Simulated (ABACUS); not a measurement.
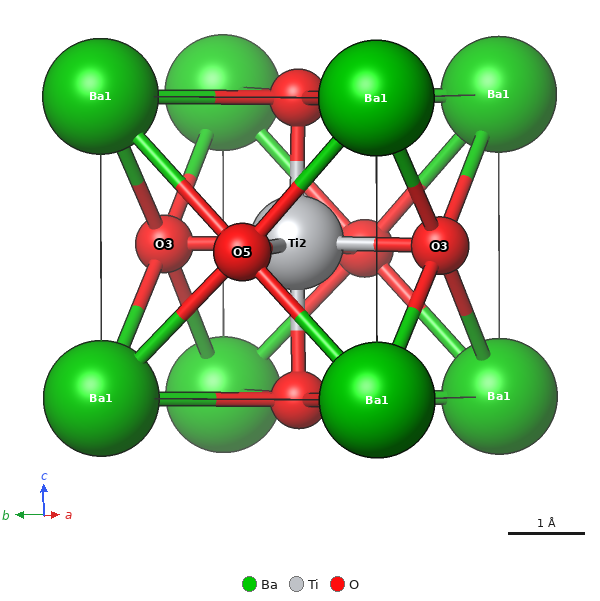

Figure 1. The structure (ball-and-stick view of the cell of the calculation, seen at an oblique angle; atoms are numbered from 1 in the order of the input). An atom can appear more than once, as a periodic image.

# BaTiO3: band-structure run (part 1 of 2)

- system: BaTiO3 (Amm2, 5 atoms in the cell)
- method: Kohn-Sham DFT of a periodic cell, r2SCAN, SG15 ONCV 1.2 PBE, no spin polarisation (ABACUS 3.10.1)

The structure derives from an entry of the Crystallography Open Database. It belongs to a series of runs on one base structure; here: bands on the converged density.

### The input
```
INPUT_PARAMETERS
suffix              BaTiO3
calculation         nscf
basis_type          pw
pseudo_dir          ./
symmetry            -1
dft_functional      MGGA_X_R2SCAN+MGGA_C_R2SCAN
ecutwfc             97.0
pseudo_rcut         7
nspin               1
nbands              30
ks_solver           dav
smearing_method     fd
smearing_sigma      0.00367493
scf_thr             1e-08
scf_nmax            100
mixing_type         broyden
mixing_beta         0.7
mixing_tau          1
init_chg            file
pw_diag_thr         1e-07
out_band            1
kpar                4
```

### File STRU
```
ATOMIC_SPECIES
Ba 137.3270 Ba_ONCV_PBE-1.2.upf
Ti 47.8670 Ti_ONCV_PBE-1.2.upf
O 15.9990 O_ONCV_PBE-1.2.upf

LATTICE_CONSTANT
1.8897261246

LATTICE_VECTORS
3.9855000000 0.0000000000 0.0000000000
0.0000000000 2.8369000000 2.8451500000
0.0000000000 -2.8369000000 2.8451500000

ATOMIC_POSITIONS
Direct

Ba
0.0
1
0.0000000000 0.0000000000 0.0000000000 1 1 1

Ti
0.0
1
0.5000000000 0.5124000000 0.5124000000 1 1 1

O
0.0
3
0.5000000000 0.9918400000 0.5052400000 1 1 1
0.5000000000 0.5052400000 0.9918400000 1 1 1
0.0000000000 0.4874000000 0.4874000000 1 1 1
```

### File KPT
```
K_POINTS
14
Line
0.00000000 0.00000000 0.00000000 6 // G
0.00000000 0.49855227 -0.49855227 6 // X
0.00000000 0.00000000 -0.50000000 6 // S
-0.50000000 0.00000000 -0.50000000 6 // R
-0.50000000 0.49855227 -0.49855227 6 // A
-0.50000000 0.00000000 0.00000000 6 // Z
0.00000000 0.00000000 0.00000000 6 // G
0.00000000 -0.50000000 -0.50000000 6 // Y
0.00000000 -0.49855227 -0.50144773 6 // X1
-0.50000000 -0.49855227 -0.50144773 6 // A1
-0.50000000 -0.50000000 -0.50000000 6 // T
0.00000000 -0.50000000 -0.50000000 1 // Y
-0.50000000 0.00000000 0.00000000 6 // Z
-0.50000000 -0.50000000 -0.50000000 1 // T
```

Run on 4 threads of AMD EPYC (Zen 3), 32 GiB of memory available, shared host.

Command:
```bash
OMP_NUM_THREADS=1 mpirun -np 4 abacus > log
```

### The program's output
```
ABACUS v3.10.1

               Atomic-orbital Based Ab-initio Computation at UStc

 ------------------------------------------------------------------------------------

 READING GENERAL INFORMATION
                           global_out_dir = OUT.BaTiO3/
                           global_in_card = INPUT
                               pseudo_dir = ./
                              orbital_dir =
                                    DSIZE = 4
                                    GSIZE = 1

 READING UNITCELL INFORMATION
                                    ntype = 3
                  lattice constant (Bohr) = 1.88973
              lattice constant (Angstrom) = 1

 READING ATOM TYPE 1
                               atom label = Ba
                      L=0, number of zeta = 1
                      L=1, number of zeta = 1
                      L=2, number of zeta = 1
             number of atom for this type = 1

 READING ATOM TYPE 2
                               atom label = Ti
                      L=0, number of zeta = 1
                      L=1, number of zeta = 1
                      L=2, number of zeta = 1
             number of atom for this type = 1

 READING ATOM TYPE 3
                               atom label = O
                      L=0, number of zeta = 1
                      L=1, number of zeta = 1
                      L=2, number of zeta = 1
             number of atom for this type = 3

                        TOTAL ATOM NUMBER = 5
DIRECT COORDINATES
    atom                   x                   y                   z     mag                  vx                  vy                  vz
taud_Ba1            0.0000000000        0.0000000000        0.0000000000  0.0000        0.0000000000        0.0000000000        0.0000000000
taud_Ti1            0.5000000000        0.5124000000        0.5124000000  0.0000        0.0000000000        0.0000000000        0.0000000000
taud_O1            0.5000000000        0.9918400000        0.5052400000  0.0000        0.0000000000        0.0000000000        0.0000000000
taud_O2            0.5000000000        0.5052400000        0.9918400000  0.0000        0.0000000000        0.0000000000        0.0000000000
taud_O3            0.0000000000        0.4874000000        0.4874000000  0.0000        0.0000000000        0.0000000000        0.0000000000

                          Volume (Bohr^3) = 434.169
                             Volume (A^3) = 64.3371

 Lattice vectors: (Cartesian coordinate: in unit of a_0)
              +3.9855                  +0                  +0
                   +0             +2.8369            +2.84515
                   +0             -2.8369            +2.84515
 Reciprocal vectors: (Cartesian coordinate: in unit of 2 pi/a_0)
             +0.25091                  -0                  -0
                   -0           +0.176249           +0.175738
                   +0           -0.176249           +0.175738
 The esolver type has been set to : ksdft_pw

                PAO radial cut off (Bohr) = 7

 Read in pseudopotential file is Ba_ONCV_PBE-1.2.upf
                     pseudopotential type = NC
          exchange-correlation functional = PBE
                 nonlocal core correction = 0
                        valence electrons = 10
                                     lmax = 3
                           number of zeta = 0
                     number of projectors = 8
                           L of projector = 0
                           L of projector = 0
                           L of projector = 1
                           L of projector = 1
                           L of projector = 2
                           L of projector = 2
                           L of projector = 3
                           L of projector = 3
 XC functional updated to : MGGA_X_R2SCAN+MGGA_C_R2SCAN
          exchange-correlation functional = MGGA_X_R2SCAN+MGGA_C_R2SCAN
                PAO radial cut off (Bohr) = 7

 Read in pseudopotential file is Ti_ONCV_PBE-1.2.upf
                     pseudopotential type = NC
          exchange-correlation functional = PBE
                 nonlocal core correction = 0
                        valence electrons = 12
                                     lmax = 2
                           number of zeta = 0
                     number of projectors = 6
                           L of projector = 0
                           L of projector = 0
                           L of projector = 1
                           L of projector = 1
                           L of projector = 2
                           L of projector = 2
 XC functional updated to : MGGA_X_R2SCAN+MGGA_C_R2SCAN
          exchange-correlation functional = MGGA_X_R2SCAN+MGGA_C_R2SCAN
                PAO radial cut off (Bohr) = 7

 Read in pseudopotential file is O_ONCV_PBE-1.2.upf
                     pseudopotential type = NC
          exchange-correlation functional = PBE
                 nonlocal core correction = 0
                        valence electrons = 6
                                     lmax = 1
                           number of zeta = 0
                     number of projectors = 4
                           L of projector = 0
                           L of projector = 0
                           L of projector = 1
                           L of projector = 1
 XC functional updated to : MGGA_X_R2SCAN+MGGA_C_R2SCAN
          exchange-correlation functional = MGGA_X_R2SCAN+MGGA_C_R2SCAN
     initial pseudo atomic orbital number = 0

 SETUP THE ELECTRONS NUMBER
            electron number of element Ba = 10
      total electron number of element Ba = 10
            electron number of element Ti = 12
      total electron number of element Ti = 12
             electron number of element O = 6
       total electron number of element O = 18
            AUTOSET number of electrons:  = 40
                           occupied bands = 20
                                   NBANDS = 30
                                   NLOCAL = 45

%%%%%%%%%%%%%%%%%%%%%%%%%%%%%%%%%%%%%%%%%%%%%%%%%%%%%%%%%%%%%%%%%%%%%%%%%%%%%%%%%%%%%%%%%%%%%%%%%%%%%%%%%%
 Warning: the number of valence electrons in pseudopotential > 2 for Ba: [Xe] 6s2
 Warning: the number of valence electrons in pseudopotential > 4 for Ti: [Ar] 3d2 4s2
 Pseudopotentials with additional electrons can yield (more) accurate outcomes, but may be less efficient.
 If you're confident that your chosen pseudopotential is appropriate, you can safely ignore this warning.
%%%%%%%%%%%%%%%%%%%%%%%%%%%%%%%%%%%%%%%%%%%%%%%%%%%%%%%%%%%%%%%%%%%%%%%%%%%%%%%%%%%%%%%%%%%%%%%%%%%%%%%%%%

 SETUP THE PLANE WAVE BASIS
 energy cutoff for charge/potential (unit:Ry) = 388
            fft grid for charge/potential = [ 48, 48, 48 ]
                        fft grid division = [ 1, 1, 1 ]
        big fft grid for charge/potential = [ 48, 48, 48 ]
                                     nbxx = 110592
                                     nrxx = 110592

 SETUP PLANE WAVES FOR CHARGE/POTENTIAL
                    number of plane waves = 56043
                         number of sticks = 1769

 PARALLEL PW FOR CHARGE/POTENTIAL
     PROC   COLUMNS(POT)             PW
        1           1769          56043
 --------------- sum -------------------
        1           1769          56043
                            number of |g| = 7553
                                  max |g| = 35.0967
                                  min |g| = 0

----------- Double Check Mixing Parameters Begin ------------
mixing_type: broyden
mixing_beta: 0.7
mixing_gg0: 1
mixing_gg0_min: 0.1
mixing_ndim: 8
----------- Double Check Mixing Parameters End ------------

 SETUP K-POINTS
                                    nspin = 1
                                   nkstot = 74
K-POINTS DIRECT COORDINATES
 KPOINTS    DIRECT_X    DIRECT_Y    DIRECT_Z  WEIGHT
       1  0.00000000  0.00000000  0.00000000  1.0000
       2  0.00000000  0.08309205 -0.08309205  1.0000
       3  0.00000000  0.16618409 -0.16618409  1.0000
       4  0.00000000  0.24927614 -0.24927614  1.0000
       5  0.00000000  0.33236818 -0.33236818  1.0000
       6  0.00000000  0.41546023 -0.41546023  1.0000
       7  0.00000000  0.49855227 -0.49855227  1.0000
       8  0.00000000  0.41546023 -0.49879356  1.0000
       9  0.00000000  0.33236818 -0.49903485  1.0000
      10  0.00000000  0.24927614 -0.49927614  1.0000
      11  0.00000000  0.16618409 -0.49951742  1.0000
      12  0.00000000  0.08309205 -0.49975871  1.0000
      13  0.00000000  0.00000000 -0.50000000  1.0000
      14 -0.08333333  0.00000000 -0.50000000  1.0000
      15 -0.16666667  0.00000000 -0.50000000  1.0000
      16 -0.25000000  0.00000000 -0.50000000  1.0000
      17 -0.33333333  0.00000000 -0.50000000  1.0000
      18 -0.41666667  0.00000000 -0.50000000  1.0000
      19 -0.50000000  0.00000000 -0.50000000  1.0000
      20 -0.50000000  0.08309205 -0.49975871  1.0000
      21 -0.50000000  0.16618409 -0.49951742  1.0000
      22 -0.50000000  0.24927614 -0.49927614  1.0000
      23 -0.50000000  0.33236818 -0.49903485  1.0000
      24 -0.50000000  0.41546023 -0.49879356  1.0000
      25 -0.50000000  0.49855227 -0.49855227  1.0000
      26 -0.50000000  0.41546023 -0.41546023  1.0000
      27 -0.50000000  0.33236818 -0.33236818  1.0000
      28 -0.50000000  0.24927614 -0.24927614  1.0000
      29 -0.50000000  0.16618409 -0.16618409  1.0000
      30 -0.50000000  0.08309205 -0.08309205  1.0000
[... 44 further k points ...]

           k-point number in this process = 19
       minimum distributed K point number = 18

[... K-POINTS CARTESIAN COORDINATES: 19 rows ...]

[... K-POINTS DIRECT COORDINATES: 19 rows ...]

 SETUP PLANE WAVES FOR WAVE FUNCTIONS
     energy cutoff for wavefunc (unit:Ry) = 97
              fft grid for wave functions = [ 48, 48, 48 ]
                    number of plane waves = 8337
                         number of sticks = 497

 PARALLEL PW FOR WAVE FUNCTIONS
     PROC   COLUMNS(POT)             PW
        1            497           8337
 --------------- sum -------------------
        1            497           8337

 SETUP NONLOCAL PSEUDOPOTENTIALS IN PLANE WAVE BASIS
 Ba non-local projectors:
 projector 1 L=0
 projector 2 L=0
 projector 3 L=1
 projector 4 L=1
 projector 5 L=2
 projector 6 L=2
 projector 7 L=3
 projector 8 L=3
 Ti non-local projectors:
 projector 1 L=0
 projector 2 L=0
 projector 3 L=1
 projector 4 L=1
 projector 5 L=2
 projector 6 L=2
 O non-local projectors:
 projector 1 L=0
 projector 2 L=0
 projector 3 L=1
 projector 4 L=1
      TOTAL NUMBER OF NONLOCAL PROJECTORS = 74

 Init Non-Local PseudoPotential table :
 Init Non-Local-Pseudopotential done.

                                     npwx = 7035

 -------------------------------------------
 NONSELF-CONSISTENT
```
